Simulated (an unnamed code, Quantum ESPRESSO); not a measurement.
# BaThO3 (Pm-3m): modes at Γ and the response to a field, part 2 of 4

Wanted: the vibrations of BaThO3 (Pm-3m) at Γ, by two programs.

Quantum ESPRESSO 7.5; DFT PBE, scalar-relativistic, plane waves, PseudoDojo norm-conserving pseudopotentials, with own norm-conserving files from At on.

So far. Step 4 (Linear response at Γ): The acoustic modes at Γ come out as far as 17.6 cm⁻¹ from zero, where they should vanish, a sizeable error of basis and grid; the Born charges miss their sum rule by 0.019 e, which is good. The lowest optical mode is imaginary, 116i cm⁻¹, an instability at this level and on this k mesh.

The database entry behind the starting cell is an old determination (1934), so it need not match the best structure at ambient conditions.

## Step 5: Modes with the sum rule

A rigid shift of the crystal must cost nothing, but grids and finite bases break this; the acoustic sum rule is imposed before the matrix is diagonalised again. With Born charges the intensities follow; a static dielectric tensor has no meaning with imaginary modes.

dynmat.in

```
&input
   fildyn = 'g.dyn'
   asr = 'simple'
   fileig = 'dynmat.eig'
   lperm = .true.
/
```

Run with:

```bash
$ dynmat.x -in dynmat.in > dynmat.out
```

The program printed:

```text
[banner, memory and clock lines left out]
Program DYNMAT v.7.5

     Reading Dynamical Matrix from file g.dyn
     ...Force constants read
     ...epsilon and Z* read
     A direction for q was not specified:TO-LO splitting will be absent

     Polarizability (A^3 units)
     multiply by 0.472663 for Clausius-Mossotti correction
        23.948697    0.000000    0.000000
         0.000000   23.948697    0.000000
         0.000000    0.000000   23.948697

     IR activities are in (D/A)^2/amu units

# mode   [cm-1]    [THz]      IR
    1   -124.25   -3.7249   10.2097
    2   -124.25   -3.7249   10.2097
    3   -124.25   -3.7249   10.2097
    4   -114.55   -3.4340    0.0000
    5   -114.55   -3.4340    0.0000
    6   -114.55   -3.4340    0.0000
    7     -0.00   -0.0000    0.0000
    8     -0.00   -0.0000    0.0000
    9      0.00    0.0000    0.0000
   10    118.30    3.5466    0.6389
   11    118.30    3.5466    0.6389
   12    118.30    3.5466    0.6389
   13    542.92   16.2763   31.2065
   14    542.92   16.2763   31.2065
   15    542.92   16.2763   31.2065

Electronic dielectric permittivity tensor (relative, adimensional)
         4.347015    0.000000    0.000000
         0.000000    4.347015    0.000000
         0.000000    0.000000    4.347015

 ... with zone-center polar mode contributions
         7.941172    0.000000   -0.000000
         0.000000    7.941172   -0.000000
        -0.000000   -0.000000    7.941172

[end of the log left out, with the tail of the file of modes that dynmat.x writes under the same name]
```

This step gave:

| Item | Value |
| --- | --- |
| highest optical zone-centre mode (no LO-TO term) | 542.9 cm⁻¹ |
| lowest optical zone-centre mode | -124.2 cm⁻¹ |

Unit eigenvectors of the mass-weighted matrix after the sum rule; no LO-TO term. Modes at Γ, with each element's share of the kinetic energy (negative means imaginary):

```tsv
mode	frequency (cm⁻¹)	Ba %	Th %	O %
1	-124.2	25	0	75
2	-124.2	25	0	75
3	-124.2	25	0	75
4	-114.6	0	0	100
5	-114.6	0	0	100
6	-114.6	0	0	100
7	0.0	33	56	11
8	0.0	33	56	12
9	0.0	33	56	12
10	118.3	42	39	18
11	118.3	42	39	18
12	118.3	42	39	18
13	542.9	0	5	95
14	542.9	0	5	95
15	542.9	0	5	95
```

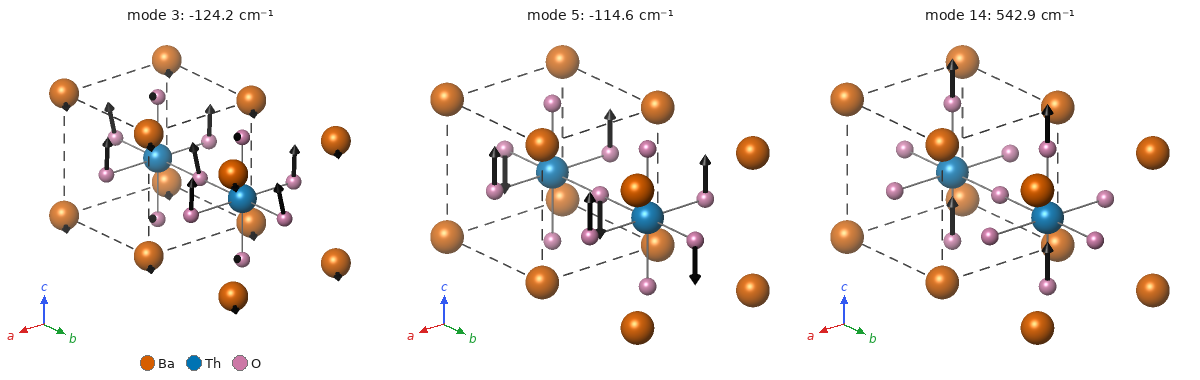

Displacement patterns of modes 3, 5 and 14 at Γ; arrows are exaggerated. 1×2×1 cells are drawn. Some periodic images of atoms are drawn too.

Degenerate modes summed, no LO-TO term; imaginary modes left out. Infrared lines, with heights relative to the strongest:

```tsv
position (cm⁻¹)	lines merged	IR intensity, relative
118	3	2.0
543	3	100
```

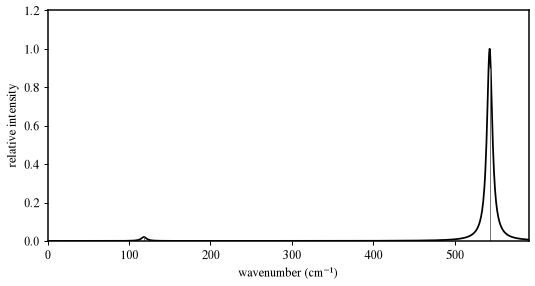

The infrared spectrum, broadened with Lorentzians of width 8 cm⁻¹; bars mark the lines.

The rule also moves an optical mode by 12.1 cm⁻¹.

## Step 6: Check by a frozen phonon

The atoms are moved along one mode, by 0.015 Å at most in any Cartesian component, and the restoring forces give its frequency without the response code: a check of the response kernel of this functional.

frozen.in

```
&control
   calculation = 'scf'
   prefix = 'x'
   outdir = './tmp'
   pseudo_dir = './pseudo'
   tprnfor = .true.
/
&system
   ibrav = 1
   celldm(1) = 8.46597304
   nat = 5
   ntyp = 3
   ecutwfc = 84.0
   occupations = 'fixed'
   nbnd = 27
/
&electrons
   conv_thr = 1.0d-11
   mixing_beta = 0.7
   electron_maxstep = 100
/
ATOMIC_SPECIES
 Ba    137.3270  Ba.upf
 Th    232.0377  Th.upf
 O      15.9990  O.upf
ATOMIC_POSITIONS crystal
 Ba    -0.000002135  -0.000015186   0.000000000
 Th     0.499971889   0.499801766   0.500000000
 O      0.499975670   0.499827949   0.000000000
 O      0.000475138   0.499827949   0.500000000
 O      0.499975670   0.003348214   0.500000000
K_POINTS automatic
 4 4 4 0 0 0
```

Run with:

```bash
$ OMP_NUM_THREADS=1 mpirun -n 4 pw.x -nk 4 -in frozen.in > frozen.out
```

The program printed:

```text
[banners, grids, parts of the stress and lines that vanish by symmetry left out]
[banner, memory and clock lines left out]
Program PWSCF v.7.5

     G-vector sticks info

     bravais-lattice index     =            1
     lattice parameter (alat)  =       8.4660  a.u.
     unit-cell volume          =     606.7791 (a.u.)^3
     number of atoms/cell      =            5
     number of atomic types    =            3
     number of electrons       =        50.00
     number of Kohn-Sham states=           27
     kinetic-energy cutoff     =      84.0000  Ry
     charge density cutoff     =     336.0000  Ry
     scf convergence threshold =      1.0E-11
     mixing beta               =       0.7000
     number of iterations used =            8  plain     mixing
     Exchange-correlation= PBE
                           (   1   4   3   4   0   0   0)

     celldm(1)=   8.465973  celldm(2)=   0.000000  celldm(3)=   0.000000
     celldm(4)=   0.000000  celldm(5)=   0.000000  celldm(6)=   0.000000

     crystal axes: (cart. coord. in units of alat)
               a(1) = (   1.000000   0.000000   0.000000 )
               a(2) = (   0.000000   1.000000   0.000000 )
               a(3) = (   0.000000   0.000000   1.000000 )

     reciprocal axes: (cart. coord. in units 2 pi/alat)
               b(1) = (  1.000000  0.000000  0.000000 )
               b(2) = (  0.000000  1.000000  0.000000 )
               b(3) = (  0.000000  0.000000  1.000000 )

     PseudoPot. # 1 for Ba read from file:
     ./pseudo/Ba.upf
     Pseudo is Norm-conserving + core correction, Zval = 10.0
     Using radial grid of 1958 points,  6 beta functions with:
                l(1) =   0
                l(2) =   0
                l(3) =   1
                l(4) =   1
                l(5) =   2
                l(6) =   2

     PseudoPot. # 2 for Th read from file:
     ./pseudo/Th.upf
     Pseudo is Norm-conserving + core correction, Zval = 22.0
     Using radial grid of 1608 points,  8 beta functions with:
                l(1) =   0
                l(2) =   0
                l(3) =   1
                l(4) =   1
                l(5) =   2
                l(6) =   2
                l(7) =   3
                l(8) =   3

     PseudoPot. # 3 for O  read from file:
     ./pseudo/O.upf
     Pseudo is Norm-conserving + core correction, Zval =  6.0
     Using radial grid of  936 points,  5 beta functions with:
                l(1) =   0
                l(2) =   0
                l(3) =   1
                l(4) =   1
                l(5) =   2

     atomic species   valence    mass     pseudopotential
     Ba               10.00   137.32700     Ba( 1.00)
     Th               22.00   232.03770     Th( 1.00)
     O                 6.00    15.99900     O ( 1.00)

      2 Sym. Ops. (no inversion) found

   Cartesian axes

     site n.     atom                  positions (alat units)
         1        Ba     tau(   1) = (  -0.0000021  -0.0000152   0.0000000  )
         2        Th     tau(   2) = (   0.4999719   0.4998018   0.5000000  )
         3        O      tau(   3) = (   0.4999757   0.4998279   0.0000000  )
         4        O      tau(   4) = (   0.0004751   0.4998279   0.5000000  )
         5        O      tau(   5) = (   0.4999757   0.0033482   0.5000000  )

     number of k points=    30
                       cart. coord. in units 2pi/alat
        k(    1) = (   0.0000000   0.0000000   0.0000000), wk =   0.0312500
        k(    2) = (   0.0000000   0.0000000   0.2500000), wk =   0.0625000
        k(    3) = (   0.0000000   0.0000000  -0.5000000), wk =   0.0312500
        [... further k-points left out ...]

     Dense  grid:    63077 G-vectors     FFT dimensions: (  50,  50,  50)

     Initial potential from superposition of free atoms

     starting charge      49.9777, renormalised to      50.0000
     Starting wfcs are   39 randomized atomic wfcs

     Self-consistent Calculation

     iteration #  1     ecut=    84.00 Ry     beta= 0.70
     Davidson diagonalization with overlap
     ethr =  1.00E-02,  avg # of iterations =  2.5

     total energy              =    -502.18297835 Ry
     estimated scf accuracy    <       1.69457187 Ry

     iteration #  2     ecut=    84.00 Ry     beta= 0.70
     Davidson diagonalization with overlap
     ethr =  3.39E-03,  avg # of iterations =  4.7

     total energy              =    -502.38443098 Ry
     estimated scf accuracy    <       3.62277678 Ry

     iteration #  3     ecut=    84.00 Ry     beta= 0.70
     Davidson diagonalization with overlap
     ethr =  3.39E-03,  avg # of iterations =  4.3

     total energy              =    -503.02698711 Ry
     estimated scf accuracy    <       0.01038290 Ry

     iteration #  4     ecut=    84.00 Ry     beta= 0.70
     Davidson diagonalization with overlap
     c_bands:  1 eigenvalues not converged
     c_bands:  1 eigenvalues not converged
     ethr =  2.08E-05,  avg # of iterations = 15.3

     total energy              =    -503.04151522 Ry
     estimated scf accuracy    <       0.03835541 Ry

     iteration #  5     ecut=    84.00 Ry     beta= 0.70
     Davidson diagonalization with overlap
     ethr =  2.08E-05,  avg # of iterations =  7.0

     total energy              =    -503.04259294 Ry
     estimated scf accuracy    <       0.00513698 Ry

     iteration #  6     ecut=    84.00 Ry     beta= 0.70
     Davidson diagonalization with overlap
     ethr =  1.03E-05,  avg # of iterations =  6.4

     total energy              =    -503.04495480 Ry
     estimated scf accuracy    <       0.00300388 Ry

     iteration #  7     ecut=    84.00 Ry     beta= 0.70
     Davidson diagonalization with overlap
     ethr =  6.01E-06,  avg # of iterations =  3.0

     total energy              =    -503.04422173 Ry
     estimated scf accuracy    <       0.00173107 Ry

     iteration #  8     ecut=    84.00 Ry     beta= 0.70
     Davidson diagonalization with overlap
     c_bands:  1 eigenvalues not converged
     ethr =  3.46E-06,  avg # of iterations =  5.5

     total energy              =    -503.04470208 Ry
     estimated scf accuracy    <       0.00006886 Ry

     iteration #  9     ecut=    84.00 Ry     beta= 0.70
     Davidson diagonalization with overlap
     ethr =  1.38E-07,  avg # of iterations =  5.9

     total energy              =    -503.04472226 Ry
     estimated scf accuracy    <       0.00002906 Ry

     iteration # 10     ecut=    84.00 Ry     beta= 0.70
     Davidson diagonalization with overlap
     ethr =  5.81E-08,  avg # of iterations =  3.5

     total energy              =    -503.04472496 Ry
     estimated scf accuracy    <       0.00000260 Ry

     iteration # 11     ecut=    84.00 Ry     beta= 0.70
     Davidson diagonalization with overlap
     ethr =  5.21E-09,  avg # of iterations =  6.1

     total energy              =    -503.04472663 Ry
     estimated scf accuracy    <       0.00000072 Ry

     iteration # 12     ecut=    84.00 Ry     beta= 0.70
     Davidson diagonalization with overlap
     ethr =  1.43E-09,  avg # of iterations =  2.8

     total energy              =    -503.04472659 Ry
     estimated scf accuracy    <       0.00000028 Ry

     iteration # 13     ecut=    84.00 Ry     beta= 0.70
     Davidson diagonalization with overlap
     ethr =  5.65E-10,  avg # of iterations =  4.2

     total energy              =    -503.04472662 Ry
     estimated scf accuracy    <       0.00000005 Ry

     iteration # 14     ecut=    84.00 Ry     beta= 0.70
     Davidson diagonalization with overlap
     ethr =  1.02E-10,  avg # of iterations =  4.8

     total energy              =    -503.04472662 Ry
     estimated scf accuracy    <          8.9E-09 Ry

     iteration # 15     ecut=    84.00 Ry     beta= 0.70
     Davidson diagonalization with overlap
     ethr =  1.78E-11,  avg # of iterations =  5.6

     total energy              =    -503.04472663 Ry
     estimated scf accuracy    <          5.7E-10 Ry

     iteration # 16     ecut=    84.00 Ry     beta= 0.70
     Davidson diagonalization with overlap
     ethr =  1.13E-12,  avg # of iterations =  6.0

     total energy              =    -503.04472663 Ry
     estimated scf accuracy    <          2.4E-11 Ry

     iteration # 17     ecut=    84.00 Ry     beta= 0.70
     Davidson diagonalization with overlap
     ethr =  1.00E-13,  avg # of iterations =  5.4

     End of self-consistent calculation

          k = 0.0000 0.0000 0.0000 (  7881 PWs)   bands (ev):

   -68.4148 -68.4147 -68.3768 -68.3768 -68.3767 -24.5709 -15.8041  -5.2872
    -5.2814  -5.0354  -3.5622  -3.5621  -3.5556  -0.8129  -0.8128  -0.8127
     9.3462   9.3462   9.3471   9.3995   9.3995   9.3998  11.5304  11.5307
    11.5307  14.7321  15.0125

          k = 0.0000 0.0000 0.2500 (  7869 PWs)   bands (ev):

   -68.4148 -68.4147 -68.3768 -68.3768 -68.3767 -24.5620 -15.7981  -6.4202
    -5.2796  -5.1832  -3.5216  -3.5155  -1.6337  -0.8361  -0.8360  -0.7294
     8.8990   9.0715   9.1397   9.1423   9.2521   9.2532  10.0959  11.4064
    11.4067  15.1745  15.2931

     [... levels at further k-points left out ...]

     highest occupied, lowest unoccupied level (ev):    11.5307   14.7321

!    total energy              =    -503.04472663 Ry
     estimated scf accuracy    <          2.0E-12 Ry

     The total energy is the sum of the following terms:
     one-electron contribution =    -240.60811592 Ry
     hartree contribution      =     134.75214926 Ry
     xc contribution           =     -74.99192549 Ry
     ewald contribution        =    -322.19683448 Ry

     convergence has been achieved in  17 iterations

     Forces acting on atoms (cartesian axes, Ry/au):

     atom    1 type  1   force =     0.00005767    0.00040402    0.00000000
     atom    2 type  2   force =     0.00123495    0.00870574    0.00000000
     atom    3 type  3   force =     0.00007629    0.00053494    0.00000000
     atom    4 type  3   force =    -0.00144522    0.00053498    0.00000000
     atom    5 type  3   force =     0.00007630   -0.01017968    0.00000000

     Total force =     0.013557     Total SCF correction =     0.000001

     XML data file, charge density, pseudopotentials, collected wavefunctions
```

Read from the output:

```yaml
gap_on_the_k_mesh: 3.201 eV
frequency_from_the_forces: 544.6 cm⁻¹
frequency_from_linear_response: 542.9 cm⁻¹
```

The forces give 544.6 cm⁻¹ against 542.9 cm⁻¹ from linear response after the sum rule and 544.9 cm⁻¹ before it; forces and raw response share the error of the grid, so this doesn't settle which value is nearer the converged one.

(Continued in part 3 of 4.)

[Host names and launcher messages were left out of these logs when they were recorded.]

[Logs are printed without paths, hosts, clocks, repeated set-up lines and the standing remarks that a program may print on its own settings, such as how far it seeks lower states.]

[Hosts, paths, dates, database ids (printed as entryN), source tags and the programs' standing remarks are cut or masked in the printed files.]
